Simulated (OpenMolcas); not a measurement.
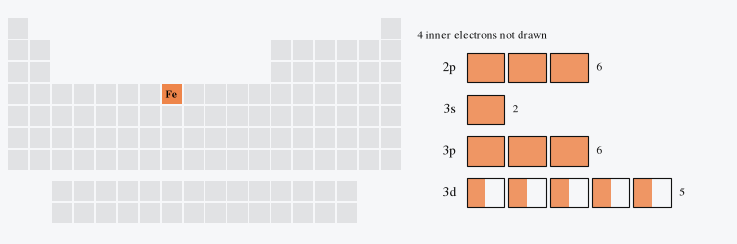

Fig. 1: Left, the place of iron in the periodic table; right, the outer shells of the leading configuration of the lowest level: a box for each of the 2l + 1 orbitals, shaded by the share of the shell that is filled, with the electron count at the right.

**Multiconfigurational calculation: Fe³⁺ (part 1 of 2)**

Fe³⁺, among 2 point charges of −3 e at 2.24 Å, linear (D∞h), whose field is part of the energies. Computed at this level: state-averaged CASSCF, active space 5 electrons in the shell 3d, basis ANO-RCC-VDZP, DKH2 scalar Hamiltonian, spin-orbit coupling by RASSI with atomic mean-field integrals (OpenMolcas).

### Results in brief

| quantity | value |
| --- | --- |
| outcome | converged |
| energy of the lowest spin-free term | −1273.73845 hartree |
| energy of the lowest spin-orbit level | −1273.73859 hartree |
| largest spread among components of a term | 0.0 cm⁻¹ |
| hardware | 1 thread of AMD EPYC (Zen 5), 16 GiB of memory available, shared host |
| wall time | 13 s |

### Notes

Without dynamic correlation the splittings between terms come out too large, often by 20 to 50 %. Caveats: point charges lack covalency, field too small at true ligand charges; small active space favours high spin, ground spin may be wrong.

### Input
```
&GATEWAY
Coord
1

Fe 0.0 0.0 0.0
Basis=ANO-RCC-VDZP
Group=XYZ
NoMove
AngMom=0.0 0.0 0.0
AMFI
XField
1 Angstrom 0
0.000000 0.000000 2.240000 -3.000000
&SEWARD
&RASSCF
FileOrb=start.orb
Symmetry=1
Spin=6
nActEl=5 0 0
Inactive=3 6
Ras2=5 0
CIRoot=1 1 1
SDav=1
CIMx=300
Iter=120 100
PrWF=0.3
OrbListing=Nothing
MaxOrb=0
>>> COPY $Project.JobIph JOB001
&RASSCF
FileOrb=start.orb
Symmetry=1
Spin=4
nActEl=5 0 0
Inactive=3 6
Ras2=5 0
CIRoot=24 24 1
SDav=24
CIMx=300
Iter=120 100
PrWF=0.3
OrbListing=Nothing
MaxOrb=0
>>> COPY $Project.JobIph JOB002
&RASSCF
FileOrb=start.orb
Symmetry=1
Spin=2
nActEl=5 0 0
Inactive=3 6
Ras2=5 0
CIRoot=75 75 1
SDav=75
CIMx=300
Iter=120 100
PrWF=0.3
OrbListing=Nothing
MaxOrb=0
>>> COPY $Project.JobIph JOB003
&RASSI
NrOfJobIphs=3 1 24 75
1
1 2 3 4 5 6 7 8 9 10 11 12 13 14 15 16 17 18 19 20 21 22 23 24
1 2 3 4 5 6 7 8 9 10 11 12 13 14 15 16 17 18 19 20 21 22 23 24 25 26 27
28 29 30 31 32 33 34 35 36 37 38 39 40 41 42 43 44 45 46 47 48 49 50 51
52 53 54 55 56 57 58 59 60 61 62 63 64 65 66 67 68 69 70 71 72 73 74 75
IphNames
JOB001
JOB002
JOB003
EJob
SpinOrbit
DIPRint=1.0
SOCoupling=1000.0
Subsets=2
Property=9
'ANGMOM' 1 'ANGMOM' 2 'ANGMOM' 3 'MLTPL  1' 1 'MLTPL  1' 2 'MLTPL  1' 3
'AMFI' 1 'AMFI' 2 'AMFI' 3
SOProperty=3
'ANGMOM' 1 'ANGMOM' 2 'ANGMOM' 3
```

The file start.orb holds starting orbitals from an earlier step. A driver script formed the levels outside the program, from RASSI's spin-orbit matrix and the active-space energies, averaged over the components of each term or state.

Run as:
```bash
OMP_NUM_THREADS=1 MOLCAS_MEM=1689 MOLCAS_PROJECT=a pymolcas a.inp > a.log  # once for each step of the input, in one work folder
```

### Output (extracts)
```
--- SEWARD ---
Basis set label: FE.ANO-RCC...5S4P2D1F.

      Electronic valence basis set:
      ------------------
      Associated Effective Charge  26.000000 au
      Associated Actual Charge     26.000000 au
      Nuclear Model: Point charge

      Shell  nPrim  nBasis  Cartesian Spherical Contaminant
         s      21       5        X
         p      15       4        X
         d      10       2                 X
         f       6       1                 X
                  Relativistic Douglas-Kroll-Hess integrals:
                    - DKH order of Hamiltonian: 2
                    - DKH order of Properties : 0
                  Atomic mean-field integrals
--- RASSCF ---
Wave function specifications:
      -----------------------------

      Number of closed shell electrons          18
      Number of electrons in active shells       5
      Max number of holes in RAS1 space          0
      Max nr of electrons in RAS3 space          0
      Number of inactive orbitals                9
      Number of active orbitals                  5
      Number of secondary orbitals              20
      Spin quantum number                      2.5
      State symmetry                             1
Orbital specifications:
      -----------------------

      Symmetry species                           1   2
                                                ag  au
      Frozen orbitals                            0   0
      Inactive orbitals                          3   6
      Active orbitals                            5   0
      RAS1 orbitals                              0   0
      RAS2 orbitals                              5   0
      RAS3 orbitals                              0   0
      Secondary orbitals                         7  13
      Deleted orbitals                           0   0
      Number of basis functions                 15  19
      Number of CSFs                             1
      Number of root(s) required                 1
      Iter CI   SX   CI       RASSCF       Energy    max ROT     max BLB   max BLB  Level Ln srch  Step   QN
          iter iter root      energy       change     param      element    value   shift minimum  type update
 Nr of preliminary CI iterations:   1
      Total energies have been shifted. Add                -1000.00 au
        1   1    7    1  -273.44191903    0.00E+00  -1.96E-01*   6  13 1  4.25E-01*  0.00   0.00    SX    NO
        2   1    7    1  -273.70152955   -2.60E-01* -6.88E-02    5  11 2  2.82E-01*  0.08   0.00    SX    NO
        3   1    7    1  -273.72623113   -2.47E-02*  4.80E-02    6  12 2 -1.09E-01*  0.00   0.00    SX    NO
        4   1    7    1  -273.73341059   -7.18E-03*  3.75E-02    5  11 2  7.67E-02*  0.01   0.00    SX    NO
        5   1    6    1  -273.73585417   -2.44E-03*  1.46E-02    6  12 2 -5.06E-02*  0.00   0.58    LS   YES
        6   1    5    1  -273.73843078   -2.58E-03*  5.63E-03    6   9 1 -3.03E-03*  0.00   1.07    QN   YES
        7   1    5    1  -273.73844982   -1.90E-05*  1.39E-03    6   9 1  1.24E-03*  0.00   0.76    QN   YES
        8   1    5    1  -273.73845291   -3.09E-06*  2.30E-04    6  12 2  1.97E-04*  0.00   0.92    QN   YES
        9   1    4    1  -273.73845298   -7.13E-08*  4.28E-05    6   9 1 -2.37E-05   0.00   0.89    QN   YES
       10   1    4    1  -273.73845298   -1.83E-09   3.15E-06    6   9 1  2.22E-06   0.00   0.96    QN   YES
      Convergence after 10 iterations
       11   1    4    1  -273.73845298   -1.07E-11   3.15E-06    5  11 2  3.77E-07   0.00   0.96    QN   YES
      Natural orbitals and occupation numbers for root  1
      sym 1:   1.000000   1.000000   1.000000   1.000000   1.000000
::    RASSCF root number  1 Total energy:  -1273.73845298
--- RASSCF ---
Wave function specifications:
      -----------------------------

      Number of closed shell electrons          18
      Number of electrons in active shells       5
      Max number of holes in RAS1 space          0
      Max nr of electrons in RAS3 space          0
      Number of inactive orbitals                9
      Number of active orbitals                  5
      Number of secondary orbitals              20
      Spin quantum number                      1.5
      State symmetry                             1
Orbital specifications:
      -----------------------

      Symmetry species                           1   2
                                                ag  au
      Frozen orbitals                            0   0
      Inactive orbitals                          3   6
      Active orbitals                            5   0
      RAS1 orbitals                              0   0
      RAS2 orbitals                              5   0
      RAS3 orbitals                              0   0
      Secondary orbitals                         7  13
      Deleted orbitals                           0   0
      Number of basis functions                 15  19
      Number of CSFs                            24
      Number of root(s) required                24
      Iter CI   SX   CI       RASSCF       Energy    max ROT     max BLB   max BLB  Level Ln srch  Step   QN
          iter iter root      energy       change     param      element    value   shift minimum  type update
 Nr of preliminary CI iterations:   1
      Total energies have been shifted. Add                -1000.00 au
        1   1    6    0  -273.52229423    0.00E+00   1.77E-02    7  14 1 -2.40E-02*  0.00   0.00    SX    NO
        2   1    6    0  -273.52337069   -1.08E-03*  9.61E-03    6  12 2 -2.62E-02*  0.00   0.00    SX    NO
        3   1    6    0  -273.52362337   -2.53E-04*  7.08E-03    6  12 2  1.49E-02*  0.00   0.00    SX    NO
        4   1    6    0  -273.52373409   -1.11E-04*  5.11E-03    6  12 2 -1.06E-02*  0.00   0.00    SX    NO
        5   1    6    0  -273.52378895   -5.49E-05*  2.07E-03    6  12 2  7.32E-03*  0.00   0.59    LS   YES
        6   1    5    0  -273.52383875   -4.98E-05* -5.58E-05    4  11 2  6.02E-05   0.00   1.01    QN   YES
        7   1    4    0  -273.52383875   -5.41E-09  -1.40E-05    6  10 1 -1.23E-05   0.00   0.89    QN   YES
      Convergence after  7 iterations
        8   1    4    0  -273.52383875   -2.15E-10  -1.40E-05    5  10 2 -2.75E-06   0.00   0.89    QN   YES
      Natural orbitals and occupation numbers for root  1
      sym 1:   1.515907   1.000000   0.484093   1.000000   1.000000
      Natural orbitals and occupation numbers for root  2
      sym 1:   1.000000   1.515907   0.484093   1.000000   1.000000
      Natural orbitals and occupation numbers for root  3
      sym 1:   1.277871   0.722129   1.000000   0.722129   1.277871
::    RASSCF root number  1 Total energy:  -1273.58090172
::    RASSCF root number  2 Total energy:  -1273.58090172
::    RASSCF root number  3 Total energy:  -1273.58083093
::    RASSCF root number  4 Total energy:  -1273.58083093
::    RASSCF root number  5 Total energy:  -1273.57150269
::    RASSCF root number  6 Total energy:  -1273.57150269
::    RASSCF root number  7 Total energy:  -1273.57134441
::    RASSCF root number  8 Total energy:  -1273.57134441
::    RASSCF root number  9 Total energy:  -1273.56748713
::    RASSCF root number 10 Total energy:  -1273.56502735
::    RASSCF root number 11 Total energy:  -1273.56502735
::    RASSCF root number 12 Total energy:  -1273.54494840
::    RASSCF root number 13 Total energy:  -1273.53833381
::    RASSCF root number 14 Total energy:  -1273.53833381
::    RASSCF root number 15 Total energy:  -1273.53084970
::    RASSCF root number 16 Total energy:  -1273.51214662
::    RASSCF root number 17 Total energy:  -1273.51214662
::    RASSCF root number 18 Total energy:  -1273.45342872
::    RASSCF root number 19 Total energy:  -1273.44403480
::    RASSCF root number 20 Total energy:  -1273.44403480
::    RASSCF root number 21 Total energy:  -1273.44390567
::    RASSCF root number 22 Total energy:  -1273.44390567
::    RASSCF root number 23 Total energy:  -1273.42968004
::    RASSCF root number 24 Total energy:  -1273.42968004
--- RASSCF ---
Wave function specifications:
      -----------------------------

      Number of closed shell electrons          18
      Number of electrons in active shells       5
      Max number of holes in RAS1 space          0
      Max nr of electrons in RAS3 space          0
      Number of inactive orbitals                9
      Number of active orbitals                  5
      Number of secondary orbitals              20
      Spin quantum number                      0.5
      State symmetry                             1
Orbital specifications:
      -----------------------

      Symmetry species                           1   2
                                                ag  au
      Frozen orbitals                            0   0
      Inactive orbitals                          3   6
      Active orbitals                            5   0
      RAS1 orbitals                              0   0
      RAS2 orbitals                              5   0
      RAS3 orbitals                              0   0
      Secondary orbitals                         7  13
      Deleted orbitals                           0   0
      Number of basis functions                 15  19
      Number of CSFs                            75
      Number of root(s) required                75
      Iter CI   SX   CI       RASSCF       Energy    max ROT     max BLB   max BLB  Level Ln srch  Step   QN
          iter iter root      energy       change     param      element    value   shift minimum  type update
 Nr of preliminary CI iterations:   1
      Total energies have been shifted. Add                -1000.00 au
        1   1    7    0  -273.39600350    0.00E+00   1.02E-02    7  14 1 -1.46E-02*  0.00   0.00    SX    NO
        2   1    6    0  -273.39640141   -3.98E-04* -4.71E-03    6  12 2 -1.59E-02*  0.00   0.00    SX    NO
        3   1    6    0  -273.39649201   -9.06E-05*  3.51E-03    6  12 2  8.93E-03*  0.00   0.00    SX    NO
        4   1    6    0  -273.39653227   -4.03E-05*  2.38E-03    6  12 2 -6.41E-03*  0.00   0.00    SX    NO
        5   1    6    0  -273.39655168   -1.94E-05*  9.67E-04    6  12 2  4.38E-03*  0.00   0.59    LS   YES
        6   1    4    0  -273.39656910   -1.74E-05* -7.39E-06    7  14 1 -1.57E-05   0.00   1.01    QN   YES
        7   1    3    0  -273.39656910   -6.21E-10   7.67E-07    6  12 2 -1.46E-06   0.00   1.02    QN   YES
      Convergence after  7 iterations
        8   1    3    0  -273.39656910   -3.41E-12   7.67E-07    6  12 2 -3.13E-07   0.00   1.02    QN   YES
      Natural orbitals and occupation numbers for root  1
      sym 1:   1.190902   0.871916   0.874364   0.871916   1.190902
      Natural orbitals and occupation numbers for root  2
      sym 1:   1.178474   0.939510   0.882064   0.817629   1.182324
      Natural orbitals and occupation numbers for root  3
      sym 1:   1.178474   0.817629   0.882064   0.939510   1.182324
::    RASSCF root number  1 Total energy:  -1273.50445641
::    RASSCF root number  2 Total energy:  -1273.50406809
::    RASSCF root number  3 Total energy:  -1273.50406809
::    RASSCF root number  4 Total energy:  -1273.50404601
::    RASSCF root number  5 Total energy:  -1273.50404601
::    RASSCF root number  6 Total energy:  -1273.50327623
::    RASSCF root number  7 Total energy:  -1273.50327623
::    RASSCF root number  8 Total energy:  -1273.50322815
::    RASSCF root number  9 Total energy:  -1273.50322815
::    RASSCF root number 10 Total energy:  -1273.50145724
::    RASSCF root number 11 Total energy:  -1273.50145724
::    RASSCF root number 12 Total energy:  -1273.49754577
::    RASSCF root number 13 Total energy:  -1273.49754577
::    RASSCF root number 14 Total energy:  -1273.47797693
::    RASSCF root number 15 Total energy:  -1273.47797693
::    RASSCF root number 16 Total energy:  -1273.47681725
::    RASSCF root number 17 Total energy:  -1273.47681725
::    RASSCF root number 18 Total energy:  -1273.47596887
::    RASSCF root number 19 Total energy:  -1273.47596887
::    RASSCF root number 20 Total energy:  -1273.47438875
::    RASSCF root number 21 Total energy:  -1273.46921397
::    RASSCF root number 22 Total energy:  -1273.46832339
::    RASSCF root number 23 Total energy:  -1273.46832339
::    RASSCF root number 24 Total energy:  -1273.46778703
::    RASSCF root number 25 Total energy:  -1273.46778703
::    RASSCF root number 26 Total energy:  -1273.46559851
::    RASSCF root number 27 Total energy:  -1273.46559851
::    RASSCF root number 28 Total energy:  -1273.46534003
::    RASSCF root number 29 Total energy:  -1273.46534003
::    RASSCF root number 30 Total energy:  -1273.45571748
```

(Continued in part 2.)
